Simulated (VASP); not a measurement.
# A VASP study of BaCuSe2 (PBE + D3): structure first, properties next

Wanted: the relaxed cell of BaCuSe2 and its properties. The steps: rough relaxation of the start cell, relaxing cell and atoms (PBE + D3), density, ELF and potential (PBE + D3), band structure (PBE + D3), total and projected DOS (PBE + D3), volume scan with PBE + D3, fit for PBE + D3 and a single point (PBE + D3), changed input. The cell is invented: it takes the structure of a Materials Project entry for BaCuS2 (space group 119 there), with some of its atoms replaced by other elements, volume scaled by an estimate. It may not be a known or stable phase.

Main program and level: VASP 6.6.1; PBE with D3, no spin polarisation; plane waves and PAW (Ba_sv, Se, Cu); invented cell.

### 1. Set-up

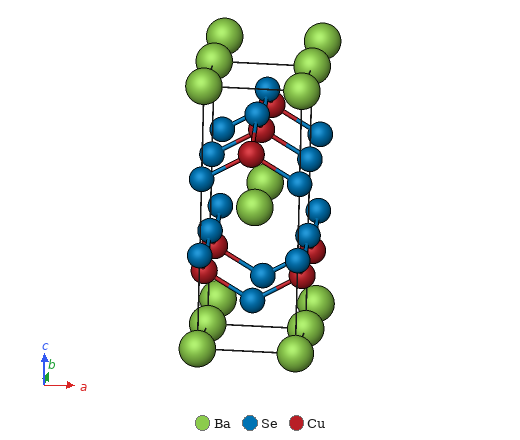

The starting structure, seen slightly off an axis (barium green, selenium blue, copper red). 1×2×1 cells are drawn. This picture shows the conventional cell, with its axes. Some periodic images of atoms are drawn too.

As a file:

```xyz
4
Lattice="-2.0464 2.0464 5.6419 2.0464 -2.0464 5.6419 2.0464 2.0464 -5.6419" Properties=species:S:1:pos:R:3 pbc="T T T"
Ba    0.0000    0.0000    0.0000
Se    0.0000    0.0000    7.2839
Se    0.0000    0.0000    4.0000
Cu    0.0000    2.0464    2.8210
```

### 2. Rough relaxation of the start cell

The start is only an estimate, so a cheap relaxation brings it near a minimum before any careful run. PBE, the usual starting point, adds the gradient of the density. A dispersion term adds the long-range attraction that semilocal functionals lack. D3 makes the C6 coefficients depend on coordination; zero damping switches the term off at short range.

The input, INCAR:

```
SYSTEM = BaCuSe2
PREC = Normal
ENCUT = 400
EDIFF = 1E-05
NELM = 60
ISMEAR = -1
SIGMA = 0.05
LREAL = .FALSE.
ALGO = Fast
GGA = PE
IVDW = 11
NBANDS = 22
LORBIT = 11
LWAVE = .FALSE.
LCHARG = .FALSE.
KPAR = 2
IBRION = 2
NSW = 40
ISIF = 3
EDIFFG = -0.04
```

The input, POSCAR:

```
BaCuSe2
1.0
   -2.0463660000      2.0463660000      5.6419480000
    2.0463660000     -2.0463660000      5.6419480000
    2.0463660000      2.0463660000     -5.6419480000
Ba Se Cu
1 2 1
Direct
    0.0000000000      0.0000000000      0.0000000000
    0.6455160000      0.6455160000      0.0000000000
    0.3544840000      0.3544840000      0.0000000000
    0.7500000000      0.2500000000      0.5000000000
```

The input, KPOINTS:

```
Automatic mesh
0
Gamma
6 6 6
0 0 0
```

Potentials, in the order of the species: Ba_sv, Se and Cu (PBE family, release 64).

The run is started by

```console
> mpirun -np 2 vasp_std
```

The program printed:

```text
[banner, memory and clock lines left out]
running    2 mpi-ranks, on    1 nodes
 distrk:  each k-point on    1 cores,    2 groups
 distr:  one band on    1 cores,    1 groups

 POSCAR found type information on POSCAR BaSeCu
 POSCAR found :  3 types and       4 ions
 LDA part: xc-table for (Slater+PW92), standard interpolation
 POSCAR, INCAR and KPOINTS ok, starting setup
 FFT: planning ... GRIDC
 FFT: planning ... GRID_SOFT
 FFT: planning ... GRID
 WAVECAR not read
 entering main loop
       N       E                     dE             d eps       ncg     rms          rms(c)
DAV:   1     0.238009090656E+03    0.23801E+03   -0.12128E+04  1320   0.125E+03
DAV:   2     0.499008319981E+01   -0.23302E+03   -0.22014E+03  1428   0.300E+02
DAV:   3    -0.179130491934E+02   -0.22903E+02   -0.21628E+02  1754   0.102E+02
DAV:   4    -0.188937617863E+02   -0.98071E+00   -0.97251E+00  1876   0.192E+01
DAV:   5    -0.189357795778E+02   -0.42018E-01   -0.41974E-01  1862   0.353E+00    0.156E+01
RMM:   6    -0.216366010778E+02   -0.27008E+01   -0.63142E+01  1528   0.944E+01    0.142E+01
RMM:   7    -0.166277264080E+02    0.50089E+01   -0.22261E+01  1450   0.604E+01    0.426E+00
RMM:   8    -0.164344955167E+02    0.19323E+00   -0.27430E+00  1401   0.215E+01    0.197E+00
RMM:   9    -0.164840865442E+02   -0.49591E-01   -0.45044E-01  1474   0.805E+00    0.143E+00
RMM:  10    -0.164605047198E+02    0.23582E-01   -0.21794E-01  1418   0.477E+00    0.141E-01
RMM:  11    -0.164691250758E+02   -0.86204E-02   -0.86597E-02  1638   0.129E+00    0.134E-01
RMM:  12    -0.164709744919E+02   -0.18494E-02   -0.13950E-02  1741   0.801E-01    0.229E-01
RMM:  13    -0.164705354455E+02    0.43905E-03   -0.96025E-03  1551   0.848E-01    0.841E-02
RMM:  14    -0.164708889635E+02   -0.35352E-03   -0.40858E-03  1746   0.258E-01    0.677E-02
RMM:  15    -0.164709587901E+02   -0.69827E-04   -0.13642E-03  1651   0.165E-01    0.363E-02
RMM:  16    -0.164710019048E+02   -0.43115E-04   -0.70046E-04  1531   0.127E-01    0.962E-03
RMM:  17    -0.164710419565E+02   -0.40052E-04   -0.44383E-04  1486   0.906E-02    0.963E-03
RMM:  18    -0.164710700230E+02   -0.28067E-04   -0.30058E-04  1358   0.531E-02    0.377E-03
RMM:  19    -0.164710844552E+02   -0.14432E-04   -0.15596E-04  1155   0.416E-02    0.370E-03
RMM:  20    -0.164710926754E+02   -0.82201E-05   -0.91273E-05  1028   0.347E-02
   1 F= -.17520037E+02 E0= -.17507906E+02  d E =-.175200E+02
 curvature:   0.00 expect dE= 0.000E+00 dE for cont linesearch  0.000E+00
 trial: gam= 0.00000 g(F)=  0.994E-02 g(S)=  0.172E+00 ort = 0.000E+00 (trialstep = 0.100E+01)
 search vector abs. value=  0.182E+00
 bond charge predicted
       N       E                     dE             d eps       ncg     rms          rms(c)
DAV:   1    -0.186149074813E+02   -0.21438E+01   -0.39294E+01  1536   0.129E+02    0.101E+01
RMM:   2    -0.174773366898E+02    0.11376E+01   -0.11421E+01  1418   0.419E+01    0.730E+00
RMM:   3    -0.168689447785E+02    0.60839E+00   -0.35966E+00  1402   0.264E+01    0.425E+00
RMM:   4    -0.165873431689E+02    0.28160E+00   -0.13449E+00  1424   0.140E+01    0.598E-01
RMM:   5    -0.166226023264E+02   -0.35259E-01   -0.39654E-01  1622   0.489E+00    0.883E-01
RMM:   6    -0.166250271958E+02   -0.24249E-02   -0.82452E-02  1747   0.125E+00    0.637E-01
RMM:   7    -0.166261036497E+02   -0.10765E-02   -0.11206E-02  1520   0.114E+00    0.650E-01
RMM:   8    -0.166208245078E+02    0.52791E-02   -0.19047E-02  1499   0.144E+00    0.840E-02
RMM:   9    -0.166211910440E+02   -0.36654E-03   -0.58652E-03  1784   0.327E-01    0.497E-02
RMM:  10    -0.166212426418E+02   -0.51598E-04   -0.10866E-03  1771   0.152E-01    0.374E-02
RMM:  11    -0.166212595889E+02   -0.16947E-04   -0.42709E-04  1678   0.153E-01    0.296E-02
RMM:  12    -0.166212696415E+02   -0.10053E-04   -0.24322E-04  1575   0.720E-02    0.126E-02
RMM:  13    -0.166212798323E+02   -0.10191E-04   -0.12464E-04  1224   0.456E-02    0.914E-03
RMM:  14    -0.166212874552E+02   -0.76228E-05   -0.77015E-05  1110   0.365E-02
   2 F= -.17578073E+02 E0= -.17564490E+02  d E =-.580364E-01
[...]
3 F= -.17584652E+02 E0= -.17571435E+02  d E =-.646155E-01
[...]
4 F= -.17586116E+02 E0= -.17572949E+02  d E =-.146332E-02
 ZBRENT: can't locate minimum, use default step
 trial-energy change:   -0.001463  1 .order   -0.001531   -0.001747   -0.001315
 step:   3.7942(harm=  3.8334)  dis= 0.02514  next Energy=   -17.588182 (dE=-0.353E-02)
 bond charge predicted
       N       E                     dE             d eps       ncg     rms          rms(c)
DAV:   1    -0.166013380331E+02    0.36412E-02   -0.65252E-01  1588   0.629E+00    0.524E-01
RMM:   2    -0.166021330075E+02   -0.79497E-03   -0.44022E-02  1382   0.238E+00    0.361E-01
RMM:   3    -0.166006127994E+02    0.15202E-02   -0.16881E-02  1485   0.161E+00    0.162E-01
RMM:   4    -0.166009598738E+02   -0.34707E-03   -0.79917E-03  1662   0.568E-01    0.882E-02
RMM:   5    -0.166009340397E+02    0.25834E-04   -0.35797E-04  1376   0.169E-01    0.566E-02
RMM:   6    -0.166009538230E+02   -0.19783E-04   -0.32289E-04  1652   0.101E-01    0.345E-02
RMM:   7    -0.166009284784E+02    0.25345E-04   -0.65167E-05  1267   0.587E-02    0.106E-02
RMM:   8    -0.166009307161E+02   -0.22378E-05   -0.68652E-05  1207   0.516E-02
   5 F= -.17587210E+02 E0= -.17574176E+02  d E =-.255730E-02
 curvature:  -1.93 expect dE=-0.558E-03 dE for cont linesearch -0.315E-03
 trial: gam= 0.00000 g(F)=  0.123E-03 g(S)=  0.165E-03 ort =-0.550E-03 (trialstep = 0.152E+01)
 search vector abs. value=  0.289E-03
 reached required accuracy - stopping structural energy minimisation
```

The job ended after 95 s (2 MPI ranks of AMD EPYC 7R43, shared host; peak memory 0.39 GiB; 3.1 min of CPU time).

The logs omit lines about the potential files and the build; timing stands in the text.

OUTCAR, selected parts (step 2):

```text
ion  position               nearest neighbor table
   1  0.000  0.000  0.000-   2 3.33   2 3.33   2 3.33   3 3.33   2 3.33   3 3.33   3 3.33   3 3.33
                             4 3.49   4 3.49   4 3.49   4 3.49
   2  0.646  0.646  0.000-   4 2.36   4 2.36   1 3.33   1 3.33   1 3.33   1 3.33
   3  0.354  0.354  0.000-   4 2.36   4 2.36   1 3.33   1 3.33   1 3.33   1 3.33
   4  0.750  0.250  0.500-   3 2.36   2 2.36   3 2.36   2 2.36   1 3.49   1 3.49   1 3.49   1 3.49

  LATTYP: Found a body centered tetragonal cell.
 ALAT       =     4.0927320000
 C/A-ratio  =     2.7570571442

 Subroutine GETGRP returns: Found  8 space group operations
 (whereof  8 operations were pure point group operations)

The static configuration has the point symmetry D_2d.

 Found     30 irreducible k-points:

   k-points           NKPTS =     30   k-points in BZ     NKDIM =     30   number of bands    NBANDS=     22

   dimension x,y,z NGX =    32 NGY =   32 NGZ =   32
   dimension x,y,z NGXF=    64 NGYF=   64 NGZF=   64

   ENCUT  =  400.0 eV  29.40 Ry    5.42 a.u.  10.34 10.34 10.34*2*pi/ulx,y,z

   NELECT =      33.0000    total number of electrons

 k-points in reciprocal lattice and weights: Automatic mesh
   0.00000000  0.00000000  0.00000000       0.005
   0.16666667  0.00000000 -0.00000000       0.037
   0.33333333  0.00000000  0.00000000       0.037
   0.50000000  0.00000000 -0.00000000       0.019
   0.16666667  0.16666667  0.00000000       0.037
   0.33333333  0.16666667 -0.00000000       0.074
   0.50000000  0.16666667  0.00000000       0.074
  -0.33333333  0.16666667 -0.00000000       0.074
  -0.16666667  0.16666667  0.00000000       0.019
[...]
-0.33333333 -0.33333333  0.33333333       0.009
   0.50000000  0.50000000  0.50000000       0.005

 Edisp (eV)   -0.98114

 average (electrostatic) potential at core
       1 -35.9892       2 -54.3122       3 -54.3122       4 -67.5974

 E-fermi :   3.3985

 k-point     1 :       0.0000    0.0000    0.0000
  band No.  band energies     occupation
    ...
     12       1.1451      2.00000
     13       1.5561      2.00000
     14       1.5561      2.00000
     15       3.4116      0.86999
     16       3.4116      0.86989
     17       4.4284      0.00000
     18       4.6379      0.00000
     19       5.8127      0.00000
     20       8.1905      0.00000
     21       8.5666      0.00000
    ...

 k-point     2 :       0.1667    0.0000   -0.0000
  band No.  band energies     occupation
    ...
     12       1.0475      2.00000
     13       1.3531      2.00000
     14       1.8287      2.00000
     15       2.6396      2.00000
     16       3.1889      1.97026
     17       4.1947      0.00000
     18       5.2522      0.00000
     19       6.8253      0.00000
     20       7.8838      0.00000
     21       8.4374      0.00000
    ...

 k-point     3 :       0.3333    0.0000    0.0000
  band No.  band energies     occupation
    ...
     12       0.8210      2.00000
     13       1.1434      2.00000
     14       2.2053      2.00000
     15       2.2354      2.00000
     16       2.9282      1.99984
     17       3.6847      0.00651
     18       5.9709      0.00000
     19       6.7987      0.00000
     20       8.0124      0.00000
     21       8.0258      0.00000
    ...

 Edisp (eV)   -0.98628

  Total       0.07359     0.07359     0.05362     0.00000     0.00000     0.00000
  in kB       1.18235     1.18235     0.86144     0.00000     0.00000     0.00000
  external pressure =        1.08 kB  Pullay stress =        0.00 kB

  energy-cutoff  :      400.00
  volume of cell :       99.72
      direct lattice vectors                 reciprocal lattice vectors
    -2.084447680  2.084447680  5.737879705     0.000000000  0.239871696  0.087140203
     2.084447680 -2.084447680  5.737879705     0.239871696  0.000000000  0.087140203
     2.084447680  2.084447680 -5.737879705     0.239871696  0.239871696  0.000000000

 POSITION                                       TOTAL-FORCE (eV/Angst)
 -----------------------------------------------------------------------------------
      0.00000     -0.00000      0.00000        -0.000000     -0.000000      0.000000
      2.08445      2.08445      1.63299         0.000000      0.000000      0.035741
      0.00000      0.00000      4.10489         0.000000      0.000000     -0.035741
      0.00000      2.08445      2.86894        -0.000000     -0.000000      0.000000
 -----------------------------------------------------------------------------------
    total drift:                               -0.000005      0.000005      0.000000

  FREE ENERGIE OF THE ION-ELECTRON SYSTEM (eV)
  ---------------------------------------------------
  free  energy   TOTEN  =       -17.5872097578 eV

  energy  without entropy=      -17.5611424708  energy(sigma->0) =      -17.57417611

 reached required accuracy - stopping structural energy minimisation

 total charge
# of ion       s       p       d       tot
------------------------------------------
    1        2.008   5.606   0.308   7.922
    2        1.452   2.357   0.030   3.840
    3        1.452   2.357   0.030   3.840
    4        0.398   0.365   9.184   9.947
--------------------------------------------------
tot          5.309  10.686   9.552  25.547

[... 3 further parts left out ...]
```

CONTCAR:

```
BaCuSe2
   1.00000000000000
    -2.0844476799065230    2.0844476799065230    5.7378797048783134
     2.0844476799065230   -2.0844476799065230    5.7378797048783134
     2.0844476799065230    2.0844476799065230   -5.7378797048783134
  Ba              Se              Cu
     1     2     1
Direct
     0.0000000000000000    0.0000000000000000    0.0000000000000000
     0.6422989015812028    0.6422989015812028    1.0000000000000000
     0.3577010984187971    0.3577010984187971    0.0000000000000000
     0.7500000000000000    0.2500000000000000    0.5000000000000000
```

This run has no spin polarisation, although Cu can carry a moment. Its electron count is odd, so without a moment it is a metal by construction. The k-mesh is coarse for a metal. LASPH is off, so gradient terms of the non-spherical density inside the spheres are left out; for open d or f shells this can shift gaps and moments. Harder data sets than Ba_sv exist (the GW ones), and pressures, volumes and forces can shift noticeably with them. This relaxation is a rough one on cheap settings, only to bring the start near its minimum. The run keeps the 8 symmetry operations of its start, so it cannot find a distortion of lower symmetry.

The steps of the relaxation:

```
step  energy less that of the first step (eV)  largest force (eV/Å)  pressure (GPa)  volume (Å³)
   1                                   0.0000                0.3209            3.68        94.51
   2                                  -0.0580                0.0820           -1.12       102.13
   3                                  -0.0646                0.1343           -0.08       100.13
   4                                  -0.0661                0.0921           -0.23       100.03
   5                                  -0.0672                0.0357            0.11        99.72
```

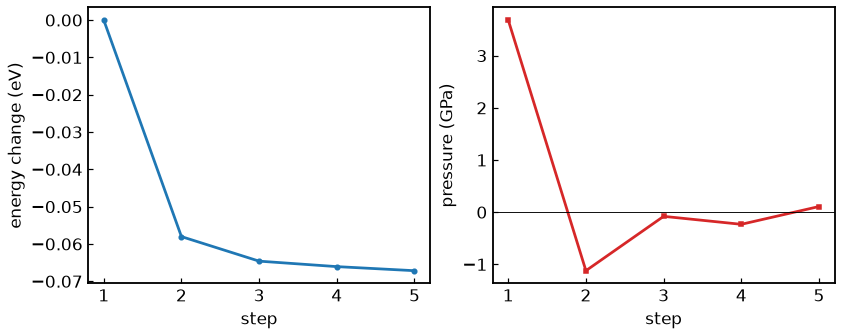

Energy and pressure along the relaxation.

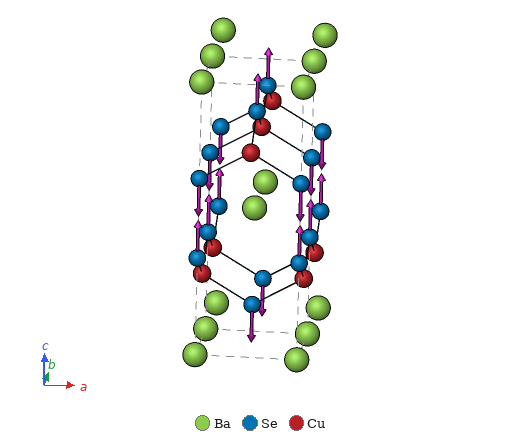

Displacements in the relaxation, exaggerated, measured against the changing cell; the longest in the cell stands for 0.04 Å. 1×2×1 conventional cells are drawn. Some periodic images of atoms are drawn too.

```
conventional cell, symmetrised  before   after  change
                         a (Å)   4.093   4.169  +1.9 %
                         b (Å)   4.093   4.169  +1.9 %
                         c (Å)  11.284  11.476  +1.7 %
              volume (Å³/atom)   23.63   24.93  +5.5 %
```

The atoms that moved most (Å, as changes of fractional coordinates times the final cell):

```
atom     dx     dy      dz  length
 Se2  0.000  0.000  -0.037   0.037
 Se3  0.000  0.000   0.037   0.037
```

Final coordinates:

```xyz
4
Lattice="-2.0844 2.0844 5.7379 2.0844 -2.0844 5.7379 2.0844 2.0844 -5.7379" Properties=species:S:1:pos:R:3 pbc="T T T"
Ba    0.0000    0.0000    0.0000
Se    0.0000    0.0000    7.3709
Se    0.0000    0.0000    4.1049
Cu    0.0000    2.0844    2.8689
```

Numbers from this step:

```
electrons                       : 33
bands                           : 22
irreducible k-points            : 30
symmetry operations             : 8
free energy (TOTEN)             : -17.59 eV
energy at zero smearing         : -17.57 eV
Fermi energy                    : 3.398 eV
pressure                        : 0.1075 GPa
metallic                        : yes
SCF cycles over all ionic steps : 57
```

It ends with a largest force of 0.036 eV/Å and a pressure of 0.11 GPa.

[end of part 1 of 5]

[Lines on the potential files, build, host, timing and source positions are cut from VASP's logs without a mark.]

[Logs are printed without paths, hosts, clocks, repeated set-up lines and the standing remarks that a program may print on its own settings, such as how far it seeks lower states.]

[Hosts, paths, dates, database ids (printed as entryN), source tags and the programs' standing remarks are cut or masked in the printed files.]

[A measured line is paired with the nearest computed mode of its activity, which favours agreement.]

[In band tables of VASP the shares of atoms and orbitals are scaled to a sum of 1 inside the atoms' spheres.]
